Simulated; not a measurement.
## Phonon calculation, with input and output: NaHF$_{2}$

The run: phonon calculation of NaHF$_{2}$ (R-3m, 4 atoms in the cell). Method and program: DFT, PBEsol, PAW with the program's default frozen-core files, scalar-relativistic; harmonic phonons by finite displacements, no spin polarisation.

The structure derives from an entry of the Crystallography Open Database. It belongs to a series of runs on one base structure; here: zone-centre phonons by PAW under 7 GPa.

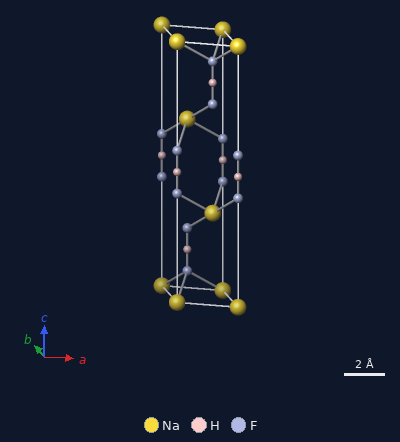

Figure 1. The structure (ball-and-stick view of the cell 3 times as large as that of the calculation, set on its symmetry axes, seen slightly off an axis). An atom can appear more than once, as a periodic image.

### Input
```yaml
crystal:
  lattice:
    - [1.60525875426, 0.92679657389, 4.57465137524]
    - [-1.60525875426, 0.92679657389, 4.57465137524]
    - [0.0, -1.85359314778, 4.57465137524]
  atoms:
    - { symbol: Na, position: [0.0, 0.0, 0.0] }
    - { symbol: H, position: [0.5, 0.5, 0.5] }
    - { symbol: F, position: [0.417817581451, 0.417817581451, 0.417817581451] }
    - { symbol: F, position: [0.582182418549, 0.582182418549, 0.582182418549] }
kpoints:
  mp_grid: { grid: [8, 8, 8] }
scf:
  occupations: { method: fixed }
hamiltonian:
  xc: pbesol
  pseudopotentials: { kind: paw }
phonons:
  supercell: [1, 1, 1]
```

Hardware: 1 thread of Intel Xeon (Sapphire Rapids), 64 GiB of memory available, shared host.

Launched with:
```bash
dft run input.yaml --threads 1 --pin off --max-ram 3072MiB --backend cpu --events-out ev --progress --plain --runs-dir out
```

### Output
```
Engine: dft, x86_64-unknown-linux-gnu
Pseudopotentials: kind: paw
Pseudopotential: Na, paw, valence charge 9, recommended cutoff 420 eV (normal), Na.paw
Pseudopotential: H, paw, valence charge 1, recommended cutoff 420 eV (normal), H.paw
Pseudopotential: F, paw, valence charge 7, recommended cutoff 420 eV (normal), F.paw
Functional definition: PBEsol
  exchange = pbesol_x
  correlation = pbesol_c
Crystal: 4 atoms, lattice volume = 40.836 Å³
Basis set: ecut = 420 eV, 819 PW (Γ), exchange–correlation on 72×72×72 points (8 copies of the dense FFT grid, shifted against one another)
Bands: 16, of which v1, the nominal top of the filled ones, is band 12 counted from 1 (11 counted from 0)
Symmetry: 12 space group operations
k-points: 65 of 512
Non-local potential: Na, projectors of the file, l = 0: 3, l = 1: 2, l = 2: 1
Non-local potential: H, projectors of the file, l = 0: 2, l = 1: 1
Non-local potential: F, projectors of the file, l = 0: 2, l = 1: 2, l = 2: 1
PAW form: soft (Blöchl's): semilocal exchange-correlation on the pseudo side does not see the compensation charge
PAW frozen core: Na, regenerated for the run's functional, and the local potential with it (the file was generated under x = pbe(κ = 0.804, μ = 0.2195149727645171), c = pbe(β = 0.06672455060314922))
PAW frozen core: F, regenerated for the run's functional, and the local potential with it (the file was generated under x = pbe(κ = 0.804, μ = 0.2195149727645171), c = pbe(β = 0.06672455060314922))
PAW one-centre angular grid: Na, 110 points (default); XC on 64 Gauss nodes
PAW one-centre angular grid: H, 110 points (default); XC on 64 Gauss nodes
PAW one-centre angular grid: F, 110 points (default); XC on 64 Gauss nodes
Initial density: superposition of atomic densities (neutral atoms: chi_scale 0, normalization atom), corrected by the library's trained network
Initial wavefunctions: pseudopotential atomic-orbital guess
Functional: x = pbesol(κ = 0.804, μ = 0.12345679012345678), c = pbesol(β = 0.046)
SCF iter   1: F=—  HF=-3095.779821 eV  |F-HF|=—  |Δ(HF+E_count)|=         —  Δρ=1.11e-2  dr2=2.79e-2  ethr=1.77e-3  ⟨swp⟩=4.1  Hψ=4908  notcnv=0  defer=104
preconditioner: auto → none  [insulator: Δε(μ)=7.297 eV  Ē_g=23.192 eV  n_scr=14 (ndim 8)  ℏωp=27.3 eV  f_vac=0.200  ε∞_Penn≈2.4]
SCF iter   2: F=—  HF=-3095.772275 eV  |F-HF|=—  |Δ(HF+E_count)|=   7.55e-3  Δρ=3.72e-3  dr2=2.90e-3  ethr=1.16e-4  ⟨swp⟩=2.0  Hψ=2353  notcnv=0  defer=129
SCF iter   3: F=—  HF=-3095.771455 eV  |F-HF|=—  |Δ(HF+E_count)|=   8.20e-4  Δρ=6.89e-4  dr2=6.17e-5  ethr=1.21e-5  ⟨swp⟩=2.0  Hψ=1744  notcnv=0  defer=130
SCF iter   4: F=—  HF=-3095.771574 eV  |F-HF|=—  |Δ(HF+E_count)|=   1.19e-4  Δρ=1.84e-4  dr2=3.12e-6  ethr=2.57e-7  ⟨swp⟩=2.5  Hψ=1912  notcnv=0  defer=130
SCF iter   5: F=—  HF=-3095.771590 eV  |F-HF|=—  |Δ(HF+E_count)|=   1.58e-5  Δρ=2.11e-5  dr2=5.06e-8  ethr=1.30e-8  ⟨swp⟩=2.0  Hψ=1719  notcnv=0  defer=3
SCF iter   6: F=—  HF=-3095.771589 eV  |F-HF|=—  |Δ(HF+E_count)|=   9.36e-7  Δρ=2.83e-6  dr2=1.93e-9  ethr=2.11e-10  ⟨swp⟩=2.0  Hψ=1755  notcnv=0
SCF iter   7: F=-3095.771589 eV  HF=-3095.771589 eV  |F-HF|=1.45e-10  |Δ(HF+E_count)|=   2.58e-9  Δρ=5.37e-7  dr2=6.20e-11  ethr=1.00e-12  ⟨swp⟩=4.5  Hψ=5643  notcnv=0
SCF 1 converged in 7 iterations: F = -3095.771589 eV  dr2 = 6.20e-11
  greatest PAW one-centre occupation: 0.999 electrons in one spin orbital (limit 2), on the Na atom at site 0 (counted from 0), in its partial waves of l = 0
Symmetry: 2 space group operations
k-points: 150 of 512 (time reversal used)
Initial density: handed on by an earlier stage of this run
Initial wavefunctions: those handed on with the density
iter 1 solved again at ethr=1.12e-7 eV; its pass at ethr=3.10e-3 eV (dr2=2.70e-5 eV) is discarded
SCF iter   1: F=—  HF=-3095.771602 eV  |F-HF|=—  |Δ(HF+E_count)|=         —  Δρ=5.04e-4  dr2=6.00e-5  ethr=1.12e-7  ⟨swp⟩=2.9  Hψ=12490  notcnv=0  defer=165
eigensolver tolerance schedule calibrated: the retry pair's looser diagonalisation under-reported the residual by θ = 0.55 (0.12/decade); ethr = c·dr2/N_el runs at the constant in force after the calibration composes with the one it found (an armed cap, an earlier calibration), c = 6.5e-2
preconditioner: auto → none  [insulator: Δε(μ)=7.436 eV  Ē_g=23.288 eV  n_scr=14 (ndim 8)  ℏωp=27.3 eV  f_vac=0.199  ε∞_Penn≈2.4]
SCF iter   2: F=—  HF=-3095.771578 eV  |F-HF|=—  |Δ(HF+E_count)|=   2.37e-5  Δρ=2.18e-4  dr2=1.00e-5  ethr=1.12e-7  ⟨swp⟩=2.1  Hψ=3691  notcnv=0  defer=122
SCF iter   3: F=—  HF=-3095.771572 eV  |F-HF|=—  |Δ(HF+E_count)|=   6.71e-6  Δρ=1.14e-4  dr2=3.15e-6  ethr=2.72e-8  ⟨swp⟩=2.0  Hψ=3948  notcnv=0
SCF iter   4: F=—  HF=-3095.771573 eV  |F-HF|=—  |Δ(HF+E_count)|=   9.95e-7  Δρ=1.22e-5  dr2=1.43e-8  ethr=8.52e-9  ⟨swp⟩=2.0  Hψ=3727  notcnv=0
SCF iter   5: F=—  HF=-3095.771573 eV  |F-HF|=—  |Δ(HF+E_count)|=   2.03e-8  Δρ=1.73e-6  dr2=3.67e-10  ethr=3.88e-11  ⟨swp⟩=2.4  Hψ=4144  notcnv=0
SCF iter   6: F=-3095.771573 eV  HF=-3095.771573 eV  |F-HF|=0.00e0  |Δ(HF+E_count)|=  2.65e-10  Δρ=1.92e-7  dr2=4.00e-12  ethr=1.00e-12  ⟨swp⟩=4.6  Hψ=12105  notcnv=0
SCF 2 converged in 6 iterations: F = -3095.771573 eV  dr2 = 4.00e-12
iter 1 solved again at ethr=4.34e-8 eV; its pass at ethr=3.10e-3 eV (dr2=1.04e-5 eV) is discarded
SCF iter   1: F=—  HF=-3095.771565 eV  |F-HF|=—  |Δ(HF+E_count)|=         —  Δρ=1.86e-4  dr2=9.50e-6  ethr=4.34e-8  ⟨swp⟩=2.0  Hψ=11105  notcnv=0  defer=172
SCF iter   2: F=—  HF=-3095.771565 eV  |F-HF|=—  |Δ(HF+E_count)|=   2.32e-7  Δρ=1.25e-4  dr2=2.71e-6  ethr=3.96e-8  ⟨swp⟩=2.3  Hψ=3577  notcnv=0  defer=94
SCF iter   3: F=—  HF=-3095.771566 eV  |F-HF|=—  |Δ(HF+E_count)|=   8.40e-7  Δρ=4.68e-5  dr2=4.92e-7  ethr=1.13e-8  ⟨swp⟩=2.0  Hψ=3809  notcnv=0
SCF iter   4: F=—  HF=-3095.771566 eV  |F-HF|=—  |Δ(HF+E_count)|=   1.83e-8  Δρ=6.63e-6  dr2=6.90e-9  ethr=2.05e-9  ⟨swp⟩=2.3  Hψ=3337  notcnv=0
SCF iter   5: F=—  HF=-3095.771566 eV  |F-HF|=—  |Δ(HF+E_count)|=   5.54e-9  Δρ=8.10e-7  dr2=7.81e-11  ethr=2.87e-11  ⟨swp⟩=2.2  Hψ=3481  notcnv=0
SCF iter   6: F=-3095.771566 eV  HF=-3095.771566 eV  |F-HF|=4.55e-13  |Δ(HF+E_count)|=  9.09e-13  Δρ=1.04e-7  dr2=1.30e-12  ethr=1.00e-12  ⟨swp⟩=5.8  Hψ=10624  notcnv=0
SCF 3 converged in 6 iterations: F = -3095.771566 eV  dr2 = 1.30e-12
iter 1 solved again at ethr=5.24e-8 eV; its pass at ethr=3.10e-3 eV (dr2=1.26e-5 eV) is discarded
SCF iter   1: F=—  HF=-3095.771559 eV  |F-HF|=—  |Δ(HF+E_count)|=         —  Δρ=3.03e-4  dr2=6.85e-6  ethr=5.24e-8  ⟨swp⟩=3.1  Hψ=12436  notcnv=0  defer=206
preconditioner: auto → none  [insulator: Δε(μ)=7.438 eV  Ē_g=23.291 eV  n_scr=14 (ndim 8)  ℏωp=27.3 eV  f_vac=0.199  ε∞_Penn≈2.4]
SCF iter   2: F=—  HF=-3095.771561 eV  |F-HF|=—  |Δ(HF+E_count)|=   2.31e-6  Δρ=1.47e-4  dr2=1.39e-6  ethr=2.86e-8  ⟨swp⟩=2.0  Hψ=3273  notcnv=0  defer=136
SCF iter   3: F=—  HF=-3095.771561 eV  |F-HF|=—  |Δ(HF+E_count)|=   1.37e-7  Δρ=6.10e-5  dr2=3.10e-7  ethr=5.78e-9  ⟨swp⟩=2.0  Hψ=3298  notcnv=0  defer=18
SCF iter   4: F=—  HF=-3095.771561 eV  |F-HF|=—  |Δ(HF+E_count)|=   2.89e-8  Δρ=9.35e-6  dr2=1.48e-8  ethr=1.29e-9  ⟨swp⟩=2.1  Hψ=3292  notcnv=0  defer=18
SCF iter   5: F=—  HF=-3095.771561 eV  |F-HF|=—  |Δ(HF+E_count)|=   1.03e-9  Δρ=3.83e-6  dr2=2.24e-9  ethr=6.17e-11  ⟨swp⟩=2.0  Hψ=3938  notcnv=0  defer=18
SCF iter   6: F=—  HF=-3095.771561 eV  |F-HF|=—  |Δ(HF+E_count)|=  3.60e-10  Δρ=9.41e-7  dr2=1.14e-10  ethr=9.32e-12  ⟨swp⟩=2.0  Hψ=3271  notcnv=0  defer=18
SCF iter   7: F=-3095.771561 eV  HF=-3095.771561 eV  |F-HF|=9.09e-13  |Δ(HF+E_count)|=  8.64e-12  Δρ=1.47e-7  dr2=2.84e-12  ethr=1.00e-12  ⟨swp⟩=4.0  Hψ=11612  notcnv=0
SCF 4 converged in 7 iterations: F = -3095.771561 eV  dr2 = 2.84e-12
iter 1 solved again at ethr=7.87e-12 eV; its pass at ethr=3.10e-3 eV (dr2=1.89e-9 eV) is discarded
SCF iter   1: F=—  HF=-3095.771558 eV  |F-HF|=—  |Δ(HF+E_count)|=         —  Δρ=6.26e-6  dr2=1.67e-9  ethr=7.87e-12  ⟨swp⟩=3.0  Hψ=12745  notcnv=0  defer=150
preconditioner: auto → none  [insulator: Δε(μ)=7.435 eV  Ē_g=23.286 eV  n_scr=14 (ndim 8)  ℏωp=27.3 eV  f_vac=0.199  ε∞_Penn≈2.4]
SCF iter   2: F=—  HF=-3095.771561 eV  |F-HF|=—  |Δ(HF+E_count)|=   2.10e-6  Δρ=3.04e-6  dr2=3.43e-10  ethr=6.96e-12  ⟨swp⟩=2.1  Hψ=3944  notcnv=0  defer=150
SCF iter   3: F=—  HF=-3095.771561 eV  |F-HF|=—  |Δ(HF+E_count)|=  3.45e-10  Δρ=1.16e-6  dr2=1.05e-10  ethr=1.43e-12  ⟨swp⟩=2.0  Hψ=3286  notcnv=0  defer=150
SCF iter   4: F=-3095.771561 eV  HF=-3095.771561 eV  |F-HF|=0.00e0  |Δ(HF+E_count)|=  4.41e-11  Δρ=1.28e-7  dr2=2.68e-12  ethr=1.00e-12  ⟨swp⟩=4.6  Hψ=11141  notcnv=0
SCF 5 converged in 4 iterations: F = -3095.771561 eV  dr2 = 2.68e-12
SCF converged after 7 iterations
Free energy (F): -3095.771589 eV
Harris-Foulkes:  -3095.771589 eV  (|F-HF|=1.45e-10)
Internal energy: -3095.771589 eV  (E = F + TS)
E sigma→0 (E₀):  -3095.771589 eV
Fermi energy:    -0.684326 eV
--- Per-component energies (eV) ---
  E_band       = -313.148945
  E_kinetic    = 549.867600
  E_local      = -2546.745152  (includes V_loc(G=0)·N_el)
  E_nonlocal   = 265.868434
  E_hartree    = 927.399263
  E_xc         = -205.506889
  E_vxc        = -265.309694  (∫ρ·V_xc dr)
  E_paw        = -641.829327  (= ΣΔE_a)
  E_vpaw       = -171.631650  (= ΣTr[D̂ρ^β])
  E_aug_tail   = 0.003267  (compensation charges beyond the density's cutoff)
  E_ewald      = -1444.968363
  E_core_change = 0.139579  (= ΣΔE_core)
  E_smearing   = -0.000000  (= −TS)
  E_closure    = 0.000000  (closes the sum)
  Σ components = -3095.771589   (vs F -3095.771589, Δ=0.00e0)
--- Forces (eV/Å), atoms counted from 1 ---
  atom   1  Na     0.00000000    -0.00000000    -0.00000000
  atom   2  H     -0.00000000     0.00000000     0.00000000
  atom   3  F      0.00000000    -0.00000000     0.00017811
  atom   4  F     -0.00000000    -0.00000000    -0.00017811
  max |Σ_I F_I| component: 1.16e-18 eV/Å
--- Band table (eV; the first three rows and the last of 65) ---
  k-point 0: bands = ["-46.5436", "-21.3654", "-20.2800", "-18.5968", "-18.5968", "-18.2748", "-6.0405", "-1.1698", "-1.1698", "-0.9592", "-0.9421", "-0.9421", "6.7521", "13.1103", "14.1704", "17.3033"]
  k-point 1: bands = ["-46.5416", "-21.3670", "-20.2358", "-18.6025", "-18.5874", "-18.3161", "-5.9654", "-1.4362", "-1.2100", "-1.1166", "-0.9566", "-0.9005", "7.2452", "13.2572", "14.3412", "17.2223"]
  k-point 2: bands = ["-46.5369", "-21.3709", "-20.1199", "-18.6160", "-18.5708", "-18.4184", "-5.7798", "-2.0025", "-1.3098", "-1.3052", "-0.9936", "-0.9855", "8.4766", "13.4768", "14.8237", "16.0617"]
  k-point 64: bands = ["-46.5436", "-21.3890", "-20.1530", "-18.5968", "-18.5968", "-18.4428", "-5.2787", "-2.1045", "-1.4063", "-1.4063", "-0.6843", "-0.6843", "8.4542", "9.8930", "16.0660", "18.8930"]
--- Phonons: 4 displaced members + reference (amplitude 0.0025 Å, Σ member SCF iterations 23) ---
  symmetry images taken by strict's conditions (phonons.symmetry_images: auto; settled by no image being taken that strict refuses)
  ASR residual: 8.880e-4 → 0.000e0 eV/Å²; symmetrization residual: 2.491e-4 eV/Å²
  largest component of a force at the reference: 1.8e-4 eV/Å
  ASR residual per site (eV/Å²): 4.20e-4 8.88e-4 4.80e-4 4.80e-4
  Γ frequencies (cm⁻¹): 0.00 0.00 0.00 186.12 186.12 291.19 306.36 306.36 696.42 1112.42 1112.42 1865.90
  density of states and harmonic sums: on the 23×23×23 q-mesh, interpolated from the force constants of a 1×1×1 supercell (no non-analytic term)
  largest difference from the sums on the solved wave vectors: F 4.54e-1 eV, S 7.13e-4 and C_V 2.58e-4 eV/K
  zero-point energy: 0.395926 eV/cell   skipped modes (ω ≤ 0): 3   left out of the sums: 2.05e-5 of the cell's modes: C_V's classical limit lies that fraction below 3 k_B per atom; for a crystal, a wire or a layer, F and S can be off by more, and a phonons.interpolated_qmesh denser along its periods is the remedy for the sampling
```

### Results in brief

```json
{"quantity": "outcome", "value": "converged"}
{"quantity": "space group (tolerance 0.01 Å)", "value": "R-3m (166)"}
{"quantity": "electrons treated", "value": "24"}
{"quantity": "free energy", "value": "−3095.7716 eV"}
{"quantity": "Fermi energy", "value": "−0.684 eV"}
{"quantity": "gap on the k-point mesh", "value": "7.44 eV"}
{"quantity": "largest force (length of the vector)", "value": "under 0.001 eV/Å"}
{"quantity": "wall time", "value": "24 s"}
{"quantity": "peak memory", "value": "0.48 GiB"}
```
